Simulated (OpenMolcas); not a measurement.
Multiconfigurational calculation for Ti²⁺

- system: Ti²⁺, among 8 point charges of −0.65 e at 1.79 Å, cube (Oh), whose field is part of the energies.
- method: state-averaged CASSCF, active space 2 electrons in the shell 3d, basis ANO-RCC-VDZP, DKH2 scalar Hamiltonian, spin-orbit coupling by RASSI with atomic mean-field integrals (OpenMolcas)

## Log (extracts)
```
--- SEWARD ---
Basis set label: TI.ANO-RCC...5S4P2D1F.

      Electronic valence basis set:
      ------------------
      Associated Effective Charge  22.000000 au
      Associated Actual Charge     22.000000 au
      Nuclear Model: Point charge

      Shell  nPrim  nBasis  Cartesian Spherical Contaminant
         s      21       5        X
         p      15       4        X
         d      10       2                 X
         f       6       1                 X
                  Relativistic Douglas-Kroll-Hess integrals:
                    - DKH order of Hamiltonian: 2
                    - DKH order of Properties : 0
                  Atomic mean-field integrals
--- RASSCF ---
Wave function specifications:
      -----------------------------

      Number of closed shell electrons          18
      Number of electrons in active shells       2
      Max number of holes in RAS1 space          0
      Max nr of electrons in RAS3 space          0
      Number of inactive orbitals                9
      Number of active orbitals                  5
      Number of secondary orbitals              20
      Spin quantum number                      1.0
      State symmetry                             1
Orbital specifications:
      -----------------------

      Symmetry species                           1   2
                                                ag  au
      Frozen orbitals                            0   0
      Inactive orbitals                          3   6
      Active orbitals                            5   0
      RAS1 orbitals                              0   0
      RAS2 orbitals                              5   0
      RAS3 orbitals                              0   0
      Secondary orbitals                         7  13
      Deleted orbitals                           0   0
      Number of basis functions                 15  19
      Number of CSFs                            10
      Number of root(s) required                10
      Iter CI   SX   CI       RASSCF       Energy    max ROT     max BLB   max BLB  Level Ln srch  Step   QN
          iter iter root      energy       change     param      element    value   shift minimum  type update
 Nr of preliminary CI iterations:   1
        1   1    5    0  -855.11805204    0.00E+00  -5.45E-02    5  11 2 -5.33E-02*  0.61   0.00    SX    NO
        2   1    5    0  -855.12560298   -7.55E-03*  1.35E-02    6  12 2  2.16E-02*  0.65   0.00    SX    NO
        3   1    5    0  -855.12628395   -6.81E-04*  7.65E-03    6  12 2  4.84E-03*  0.65   0.00    SX    NO
        4   1    5    0  -855.12642718   -1.43E-04* -3.60E-03    6  12 2  2.46E-03*  0.66   0.00    SX    NO
        5   1    5    0  -855.12646051   -3.33E-05*  3.37E-03    6  12 2  1.04E-03*  0.66   1.95    LS   YES
        6   1    4    0  -855.12647082   -1.03E-05*  1.39E-04    6  12 2 -2.92E-04*  0.66   1.01    QN   YES
        7   1    4    0  -855.12647096   -1.37E-07*  7.25E-05    4   7 2 -9.47E-05   0.66   1.52    LS   YES
        8   1    4    0  -855.12647098   -1.83E-08*  4.02E-05    1  10 2 -4.88E-05   0.66   1.00    QN   YES
        9   1    3    0  -855.12647098   -3.56E-09   1.54E-05    3   9 1  1.11E-05   0.66   1.12    QN   YES
      Convergence after  9 iterations
       10   1    3    0  -855.12647098   -3.34E-10   1.54E-05    6   9 2  5.34E-06   0.66   1.12    QN   YES
      Natural orbitals and occupation numbers for root  1
      sym 1:  -0.000000  -0.000000   1.000000  -0.000000   1.000000
      Natural orbitals and occupation numbers for root  2
      sym 1:   0.106757  -0.000000   0.893243   0.893243   0.106757
      Natural orbitals and occupation numbers for root  3
      sym 1:   0.960546  -0.000000   0.960546   0.039454   0.039454
::    RASSCF root number  1 Total energy:   -855.17588762
::    RASSCF root number  2 Total energy:   -855.14950925
::    RASSCF root number  3 Total energy:   -855.14950925
::    RASSCF root number  4 Total energy:   -855.14950925
::    RASSCF root number  5 Total energy:   -855.13034717
::    RASSCF root number  6 Total energy:   -855.13034717
::    RASSCF root number  7 Total energy:   -855.13034717
::    RASSCF root number  8 Total energy:   -855.08308432
::    RASSCF root number  9 Total energy:   -855.08308432
::    RASSCF root number 10 Total energy:   -855.08308432
--- RASSCF ---
Wave function specifications:
      -----------------------------

      Number of closed shell electrons          18
      Number of electrons in active shells       2
      Max number of holes in RAS1 space          0
      Max nr of electrons in RAS3 space          0
      Number of inactive orbitals                9
      Number of active orbitals                  5
      Number of secondary orbitals              20
      Spin quantum number                      0.0
      State symmetry                             1
Orbital specifications:
      -----------------------

      Symmetry species                           1   2
                                                ag  au
      Frozen orbitals                            0   0
      Inactive orbitals                          3   6
      Active orbitals                            5   0
      RAS1 orbitals                              0   0
      RAS2 orbitals                              5   0
      RAS3 orbitals                              0   0
      Secondary orbitals                         7  13
      Deleted orbitals                           0   0
      Number of basis functions                 15  19
      Number of CSFs                            15
      Number of root(s) required                15
      Iter CI   SX   CI       RASSCF       Energy    max ROT     max BLB   max BLB  Level Ln srch  Step   QN
          iter iter root      energy       change     param      element    value   shift minimum  type update
 Nr of preliminary CI iterations:   1
        1   1    3    0  -855.07064377    0.00E+00   1.47E-02    7  14 1 -7.14E-03*  0.66   0.00    SX    NO
        2   1    5    0  -855.07138807   -7.44E-04*  5.05E-03    6  10 2 -7.82E-03*  0.64   0.00    SX    NO
        3   1    5    0  -855.07152950   -1.41E-04*  2.54E-03    6  10 2 -2.89E-03*  0.64   0.00    SX    NO
        4   1    4    0  -855.07156199   -3.25E-05*  1.19E-03    6  10 2 -1.40E-03*  0.64   0.00    SX    NO
        5   1    4    0  -855.07156957   -7.58E-06* -1.11E-03    6  10 2 -6.48E-04*  0.64   1.94    LS   YES
        6   1    4    0  -855.07157188   -2.31E-06*  1.80E-05    6   7 2  6.23E-05   0.64   1.00    QN   YES
        7   1    3    0  -855.07157189   -5.45E-09  -9.76E-06    6   7 2  2.26E-05   0.64   1.52    QN   YES
      Convergence after  7 iterations
        8   1    3    0  -855.07157189   -8.05E-10  -9.76E-06    3   9 1 -1.16E-06   0.64   1.52    QN   YES
      Natural orbitals and occupation numbers for root  1
      sym 1:   0.023214   0.962725   0.047142   0.004194   0.962725
      Natural orbitals and occupation numbers for root  2
      sym 1:   0.026486   0.962725   0.002558   0.045506   0.962725
      Natural orbitals and occupation numbers for root  3
      sym 1:   0.117265   0.144798   0.001958   0.862243   0.873737
::    RASSCF root number  1 Total energy:   -855.12229903
::    RASSCF root number  2 Total energy:   -855.12229903
::    RASSCF root number  3 Total energy:   -855.09574389
::    RASSCF root number  4 Total energy:   -855.09574389
::    RASSCF root number  5 Total energy:   -855.09574389
::    RASSCF root number  6 Total energy:   -855.08936343
::    RASSCF root number  7 Total energy:   -855.07645816
::    RASSCF root number  8 Total energy:   -855.07645816
::    RASSCF root number  9 Total energy:   -855.07645816
::    RASSCF root number 10 Total energy:   -855.05464535
::    RASSCF root number 11 Total energy:   -855.05464535
::    RASSCF root number 12 Total energy:   -855.05271492
::    RASSCF root number 13 Total energy:   -855.05271492
::    RASSCF root number 14 Total energy:   -855.05271492
::    RASSCF root number 15 Total energy:   -854.95557518
--- RASSI ---
SPIN-FREE ENERGIES:
  (Shifted by EMIN (a.u.) =       -855.1758876164)

 SF State       Relative EMIN(au)   Rel lowest level(eV)    D:o, cm**(-1)      L_eff

     1             0.0000000000        0.0000000000              0.0000         3.0
     2             0.0263783630        0.7177918248           5789.3815         3.0
     3             0.0263783630        0.7177918248           5789.3815         3.0
     4             0.0263783630        0.7177918248           5789.3815         3.0
     5             0.0455404485        1.2392187327           9994.9731         2.9
     6             0.0455404485        1.2392187327           9994.9731         2.9
     7             0.0455404485        1.2392187327           9994.9731         2.9
    11             0.0535885830        1.4582196294          11761.3345         2.6
    12             0.0535885830        1.4582196294          11761.3345         2.6
    13             0.0801437298        2.1808219866          17589.5156         2.4
    14             0.0801437298        2.1808219866          17589.5156         2.4
    15             0.0801437298        2.1808219866          17589.5156         2.4
    16             0.0865241844        2.3544430005          18989.8635         3.9
     8             0.0928032973        2.5253063673          20367.9695         1.2
     9             0.0928032973        2.5253063673          20367.9695         1.2
    10             0.0928032973        2.5253063673          20367.9695         1.2
    17             0.0994294606        2.7056134571          21822.2442         4.0
    18             0.0994294606        2.7056134571          21822.2442         4.0
    19             0.0994294606        2.7056134571          21822.2442         4.0
    20             0.1212422616        3.2991700095          26609.6007         3.6
    21             0.1212422616        3.2991700095          26609.6007         3.6
    22             0.1231726930        3.3516997228          27033.2814         3.8
    23             0.1231726930        3.3516997228          27033.2814         3.8
    24             0.1231726930        3.3516997228          27033.2814         3.8
    25             0.2203124331        5.9950067105          48352.9900         0.7
     Dipole printing threshold changed to   1.00000000E+00
Eigenvalues of complex Hamiltonian:
   -----------------------------------
  (Shifted by EMIN (a.u.) =       -855.1758876164)

 SO State       Relative EMIN(au)   Rel lowest level(eV)    D:o, cm**(-1)     J-value

     1            -0.0000258847        0.0000000000              0.0000         2.5
     2            -0.0000258847        0.0000000000              0.0000         2.6
     3            -0.0000258847        0.0000000000              0.0000         2.6
     4             0.0260905998        0.7106657467           5731.9058         2.4
     5             0.0262364885        0.7146355824           5763.9247         2.6
     6             0.0262364885        0.7146355824           5763.9247         2.5
     7             0.0262364885        0.7146355824           5763.9247         2.5
     8             0.0264623027        0.7207802980           5813.4852         2.6
     9             0.0264623027        0.7207802980           5813.4852         2.7
    10             0.0265067182        0.7219889071           5823.2333         2.7
    11             0.0265067182        0.7219889071           5823.2333         2.6
    12             0.0265067182        0.7219889071           5823.2333         2.7
    13             0.0451730344        1.2299252464           9920.0161         2.3
    14             0.0451730344        1.2299252464           9920.0161         2.2
    15             0.0451834212        1.2302078849           9922.2957         2.3
    16             0.0451834212        1.2302078849           9922.2957         2.3
    17             0.0451834212        1.2302078849           9922.2957         2.2
    18             0.0459188161        1.2502189998          10083.6963         3.1
    19             0.0459188161        1.2502189998          10083.6963         3.1
    20             0.0459188161        1.2502189998          10083.6963         2.2
    21             0.0462659506        1.2596650115          10159.8835         3.1
    22             0.0536320258        1.4601061272          11776.5501         2.1
    23             0.0536320258        1.4601061272          11776.5501         2.0
    24             0.0800991453        2.1803131404          17585.4114         2.0
    25             0.0800991453        2.1803131404          17585.4114         1.6
    26             0.0800991453        2.1803131404          17585.4114         2.0
    27             0.0865285909        2.3552672663          18996.5116         3.1
    28             0.0923482259        2.5136276036          20273.7739         0.6
    29             0.0925780266        2.5198807977          20324.2093         0.9
    30             0.0925780266        2.5198807977          20324.2093         1.0
    31             0.0925780266        2.5198807977          20324.2093         1.1
    32             0.0930353135        2.5323242102          20424.5722         2.0
    33             0.0930353135        2.5323242102          20424.5722         1.1
    34             0.0930786412        2.5335032153          20434.0815         1.8
    35             0.0930786412        2.5335032153          20434.0815         1.2
    36             0.0930786412        2.5335032153          20434.0815         1.8
    37             0.0994357717        2.7064895505          21829.3104         2.1
    38             0.0994357717        2.7064895505          21829.3104         3.5
    39             0.0994357717        2.7064895505          21829.3104         3.7
    40             0.1212502769        3.3000924770          26617.0409         2.8
    41             0.1212502769        3.3000924770          26617.0409         2.9
Weights of the five most important spin-orbit-free states for each spin-orbit state.

 SO State  Total energy (au)           Spin-free states, spin, and weights
 -------------------------------------------------------------------------------------------------------
    1        -0.000026       1 1.0  0.9991    3 1.0  0.0004    2 1.0  0.0003    4 1.0  0.0002   15 0.0  0.0000
    2        -0.000026       1 1.0  0.9991    2 1.0  0.0003    4 1.0  0.0003    3 1.0  0.0002   14 0.0  0.0000
    3        -0.000026       1 1.0  0.9991    4 1.0  0.0004    2 1.0  0.0002    3 1.0  0.0002   13 0.0  0.0000
    4         0.026091       4 1.0  0.3333    2 1.0  0.3333    3 1.0  0.3333    6 1.0  0.0000    7 1.0  0.0000
    5         0.026236       4 1.0  0.4969    2 1.0  0.4940    3 1.0  0.0075    1 1.0  0.0009    6 1.0  0.0004
    6         0.026236       4 1.0  0.4991    3 1.0  0.4939    2 1.0  0.0054    1 1.0  0.0009    6 1.0  0.0004
    7         0.026236       2 1.0  0.4989    3 1.0  0.4970    4 1.0  0.0024    1 1.0  0.0009    7 1.0  0.0004
    8         0.026462       4 1.0  0.6150    2 1.0  0.2158    3 1.0  0.1662    5 1.0  0.0012    7 1.0  0.0012
    9         0.026462       3 1.0  0.4985    2 1.0  0.4488    4 1.0  0.0497    6 1.0  0.0015   11 0.0  0.0006
   10         0.026507       3 1.0  0.4952    4 1.0  0.4909    2 1.0  0.0131    6 1.0  0.0003    7 1.0  0.0002
   11         0.026507       4 1.0  0.4997    2 1.0  0.4870    3 1.0  0.0126    6 1.0  0.0003    5 1.0  0.0003
   12         0.026507       2 1.0  0.4991    3 1.0  0.4914    4 1.0  0.0087    7 1.0  0.0004    5 1.0  0.0003
```

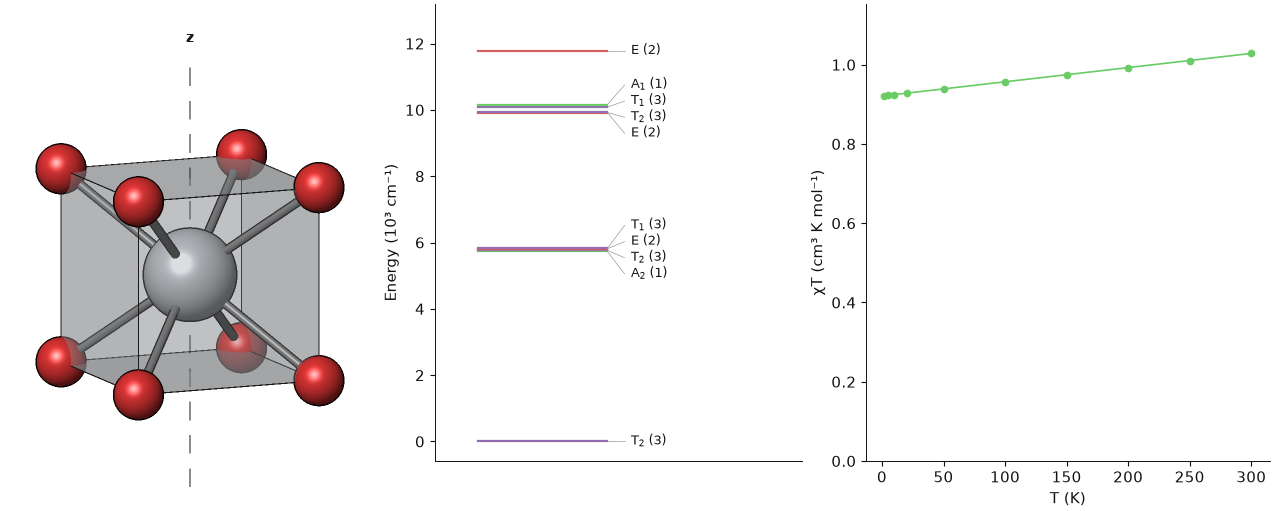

**Figure 1.** Ti²⁺ (3d²) among 8 point charges of −0.65 e at 1.79 Å, arranged as: cube (Oh), with its levels and susceptibility. Labels give the representation in O, Td, D4 or D3 as the site allows (double group for half-integer spin) where it could be assigned and, in brackets, the degeneracy; spin-free states, where drawn, share the zero of the spin-orbit levels. Powder susceptibility by Van Vleck's formula. The ground level is T₂, 3-fold degenerate, 100 % from states of spin multiplicity 3. The next level lies at 5,730 cm⁻¹ (A₂). χT is 0.922 cm³ K mol⁻¹ at 2 K and 1.03 at 300 K, an effective moment of 2.87 μB.

## Input file
```
&GATEWAY
Coord
1

Ti 0.0 0.0 0.0
Basis=ANO-RCC-VDZP
Group=XYZ
NoMove
AngMom=0.0 0.0 0.0
AMFI
XField
4 Angstrom 0
1.033457 1.033457 1.033457 -0.650000
1.033457 1.033457 -1.033457 -0.650000
1.033457 -1.033457 1.033457 -0.650000
1.033457 -1.033457 -1.033457 -0.650000
&SEWARD
&RASSCF
FileOrb=start.orb
Symmetry=1
Spin=3
nActEl=2 0 0
Inactive=3 6
Ras2=5 0
CIRoot=10 10 1
SDav=10
CIMx=300
Iter=120 100
PrWF=0.3
OrbListing=Nothing
MaxOrb=0
>>> COPY $Project.JobIph JOB001
&RASSCF
FileOrb=start.orb
Symmetry=1
Spin=1
nActEl=2 0 0
Inactive=3 6
Ras2=5 0
CIRoot=15 15 1
SDav=15
CIMx=300
Iter=120 100
PrWF=0.3
OrbListing=Nothing
MaxOrb=0
>>> COPY $Project.JobIph JOB002
&RASSI
NrOfJobIphs=2 10 15
1 2 3 4 5 6 7 8 9 10
1 2 3 4 5 6 7 8 9 10 11 12 13 14 15
IphNames
JOB001
JOB002
EJob
SpinOrbit
DIPRint=1.0
SOCoupling=1000.0
Subsets=2
Property=9
'ANGMOM' 1 'ANGMOM' 2 'ANGMOM' 3 'MLTPL  1' 1 'MLTPL  1' 2 'MLTPL  1' 3
'AMFI' 1 'AMFI' 2 'AMFI' 3
SOProperty=3
'ANGMOM' 1 'ANGMOM' 2 'ANGMOM' 3
```

The file start.orb holds starting orbitals from an earlier step. A driver script formed the levels outside the program, from RASSI's spin-orbit matrix and the active-space energies, averaged over the components of each term or state.

Command:
```bash
OMP_NUM_THREADS=1 MOLCAS_MEM=1689 MOLCAS_PROJECT=a pymolcas a.inp > a.log  # once for each step of the input, in one work folder
```

## Results in brief

- outcome: converged
- energy of the lowest spin-free term: −855.17589 hartree
- energy of the lowest spin-orbit level: −855.17591 hartree
- largest spread among components of a term: 0.0 cm⁻¹
- hardware: 1 thread of Intel Xeon @ 2.90GHz (Ice Lake), 64 GiB of memory available, shared host
- wall time: 6.8 s

## Remarks

Without dynamic correlation the splittings between terms come out too large, often by 20 to 50 %. Caveats: point charges lack covalency, field too small at true ligand charges.
